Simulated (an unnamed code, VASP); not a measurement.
# Cross-check of CdSe (Cadmoselite) between VASP and the unnamed code, part 3 of 3

Wanted: the spread between two codes on one cell, functional and k mesh.

VASP 6.6.1 and the unnamed code.

So far. Step 4 (Differences): The forces differ by 0.9 meV/Å r.m.s., which is 3.5 % of the r.m.s. force of 0.03 eV/Å (both taken over all components). Among the levels compared (up to four filled and three empty ones at each point), filled levels agree within 2 meV and empty ones within 21 meV.

**5. VASP: band structure, HSE03 (continued)**

Level of this step: HSE03; plane waves and PAW (Cd, Se) (VASP).

Numbers of over 12 decimals in the logs are rounded to 6 here.

OUTCAR, selected parts (step 5):

```text
 POSITION                                       TOTAL-FORCE (eV/Angst)
 -----------------------------------------------------------------------------------
     -0.00000      2.48203      0.00000         0.000000      0.000000      0.045930
      2.14950      1.24101      3.50500        -0.000000     -0.000000      0.045930
     -0.00000      2.48203      2.64130         0.000000     -0.000000     -0.045930
      2.14950      1.24101      6.14630        -0.000000      0.000000     -0.045930
 -----------------------------------------------------------------------------------
    total drift:                                0.000024      0.000008     -0.000243

  FREE ENERGIE OF THE ION-ELECTRON SYSTEM (eV)
  ---------------------------------------------------
  free  energy   TOTEN  =       -13.2019242168 eV

  energy  without entropy=      -13.2019242168  energy(sigma->0) =      -13.20192422

[... 2 parts as in an earlier step ...]

[... 1 further part left out ...]
[key lines of the parts left out:]
E-fermi :   0.6143
```

**6. The unnamed code: band structure, HSE03**

The same cell, functional, mesh and smearing now go to the unnamed code, which takes its cutoff from its data sets.

Contents of input.yaml:

```yaml
crystal:
  lattice:
    - [4.299, 0.0, 0.0]
    - [-2.1495, 3.7230432109, 0.0]
    - [0.0, 0.0, 7.01]
  atoms:
    - { symbol: Cd, position: [0.3333333333, 0.6666666667, 0.0] }
    - { symbol: Cd, position: [0.6666666667, 0.3333333333, 0.5] }
    - { symbol: Se, position: [0.3333333333, 0.6666666667, 0.37679] }
    - { symbol: Se, position: [0.6666666667, 0.3333333333, 0.87679] }
hamiltonian:
  xc: { exchange: pbe, correlation: pbe, exx: { coeff: 0.25, omega: 0.3 } }
  pseudopotentials: { kind: paw }
kpoints:
  mp_grid: { grid: [4, 4, 2] }
  band_path:
    path:
      - [0.0, 0.0, 0.0]
      - [0.4, 0.0, 0.0]
      - [0.4, 0.2, 0.0]
      - [0.2, 0.2, 0.0]
      - [0.0, 0.0, 0.1]
      - [0.0, 0.0, 0.5]
      - [0.4, 0.0, 0.5]
      - [0.4, 0.2, 0.5]
      - [0.2, 0.2, 0.5]
      - [0.5, 0.0, 0.4]
      - [0.33333, 0.33333, 0.0]
      - [0.33333, 0.33333, 0.5]
    npoints: 1
scf:
  occupations: { method: gaussian, width: 0.02 }
  n_extra_bands: 8
output:
  forces: true
  stress: true
  eigenvalues: true
```

Command:

```
$ dft run input.yaml --threads 4 --pin off --max-ram 9216MiB --backend cpu --events-out ev --progress --plain --runs-dir out
```

The program printed:

```text
[...]
Crystal: 4 atoms, lattice volume = 112.198 Å³
Basis set: ecut = 420 eV, 2189 PW (Γ), exchange–correlation on 60×60×96 points (8 copies of the dense FFT grid, shifted against one another)
Bands: 44, of which v1, the nominal top of the filled ones, is band 36 counted from 1 (35 counted from 0)
Symmetry: 12 space group operations
[...]
k-points: 8 of 32
[...]
--- Band table (eV; the first three rows and the last of 8) ---
  k-point 0: bands = [... 32 lower, 6.2414, 7.0133, 7.0507, 7.0507, 8.5081, 10.0323, 13.7341, 13.7341, ... 4 higher]
  k-point 1: bands = [... 32 lower, 6.6285, 6.6285, 6.6285, 6.6285, 10.2136, 10.2136, 13.7102, 13.7102, ... 4 higher]
  k-point 2: bands = [... 32 lower, 4.8662, 5.6055, 6.5222, 6.6370, 10.4264, 11.3202, 12.9959, 13.7690, ... 4 higher]
  k-point 7: bands = [... 32 lower, 4.8801, 4.8801, 5.7940, 5.7940, 11.5774, 11.5774, 13.3921, 13.3921, ... 4 higher]
[key lines of the parts left out:]
Free energy (F): -27460.102318 eV
Fermi energy:    7.779482 eV
P = ⅓ Tr σ = 2.0400 GPa (20.400 kbar)
```

Elapsed: 27 s, on 4 threads of Intel Xeon 6975P-C (Granite Rapids), shared host; peak memory 1.2 GiB; 93 s of CPU time.

**7. Side by side**

Both answers:

| quantity | unnamed code | VASP | difference |
| --- | --- | --- | --- |
| gap over the path points (eV) | 1.457 | 1.458 | -0.001 |

Forces (eV/Å; atoms numbered as in POSCAR):

| atom | unnamed code x, y, z | VASP x, y, z |
| --- | --- | --- |
| Cd1 | 0.000, 0.000, 0.044 | 0.000, 0.000, 0.046 |
| Cd2 | 0.000, 0.000, 0.044 | 0.000, 0.000, 0.046 |
| Se3 | 0.000, 0.000, -0.044 | 0.000, 0.000, -0.046 |
| Se4 | 0.000, 0.000, -0.044 | 0.000, 0.000, -0.046 |

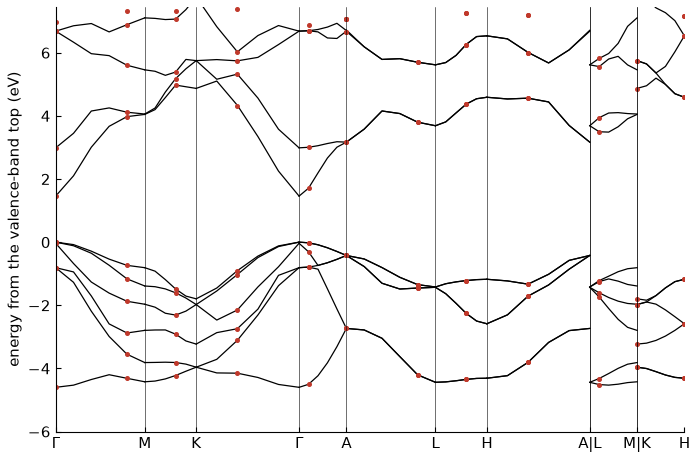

Bands from VASP (lines) and levels from the unnamed code (dots). Dots without a line are higher empty bands that the VASP plot leaves out.

Levels at points of the path, from each program's valence-band top (eV; 4 filled, then empty):

| k (reciprocal lattice) | unnamed code | VASP |
| --- | --- | --- |
| 0.000 0.000 0.000 | -0.81 -0.04 0.00 0.00 1.46 2.98 6.68 | -0.81 -0.04 0.00 0.00 1.46 2.99 6.68 |
| 0.400 0.000 0.000 | -2.88 -1.88 -1.16 -0.74 3.97 4.11 5.60 | -2.88 -1.87 -1.16 -0.74 3.98 4.12 5.60 |
| 0.400 0.200 0.000 | -2.92 -2.31 -1.61 -1.49 4.96 5.17 5.38 | -2.92 -2.31 -1.60 -1.49 4.97 5.18 5.39 |
| 0.200 0.200 0.000 | -2.74 -2.15 -1.03 -0.91 4.33 5.31 5.74 | -2.74 -2.15 -1.03 -0.91 4.33 5.32 5.74 |
| 0.000 0.000 0.100 | -0.79 -0.31 -0.02 -0.02 1.71 3.00 6.70 | -0.79 -0.31 -0.02 -0.02 1.71 3.00 6.70 |
| 0.000 0.000 0.500 | -0.42 -0.42 -0.42 -0.42 3.16 3.16 6.66 | -0.42 -0.42 -0.42 -0.42 3.17 3.17 6.68 |
| 0.400 0.000 0.500 | -1.46 -1.46 -1.35 -1.35 3.79 3.79 5.69 | -1.45 -1.45 -1.35 -1.35 3.80 3.80 5.70 |
| 0.400 0.200 0.500 | -2.26 -2.26 -1.22 -1.22 4.37 4.37 6.26 | -2.26 -2.26 -1.22 -1.22 4.37 4.37 6.27 |
| 0.200 0.200 0.500 | -1.71 -1.71 -1.33 -1.33 4.55 4.55 6.00 | -1.71 -1.71 -1.33 -1.33 4.56 4.56 6.01 |
| 0.500 0.000 0.400 | -1.74 -1.60 -1.25 -1.22 3.49 3.94 5.56 | -1.74 -1.60 -1.25 -1.22 3.50 3.94 5.56 |

The forces differ by 0.9 meV/Å r.m.s., which is 3.5 % of the r.m.s. force of 0.03 eV/Å (both taken over all components). Among the levels compared (up to four filled and three empty ones at each point), filled levels agree within 1 meV and empty ones within 20 meV.

**8. Summary of results**

- difference in gap over the path points (band structure, HSE06): -0.0018 eV
- difference in gap over the path points (band structure, HSE03): -0.0011 eV

What this shows: The difference in gap over the path points is -0.0018 eV (band structure, HSE06), within the 0.08 eV picked in this series as the mark of a large difference. How closely two codes agree says nothing of how well the functional describes the real material.

[Lines on the potential files, build, host, timing and source positions are cut from VASP's logs without a mark.]

[Logs are printed without paths, hosts, clocks, repeated set-up lines and the standing remarks that a program may print on its own settings, such as how far it seeks lower states.]

[Hosts, paths, dates, database ids (printed as entryN), source tags and the programs' standing remarks are cut or masked in the printed files.]
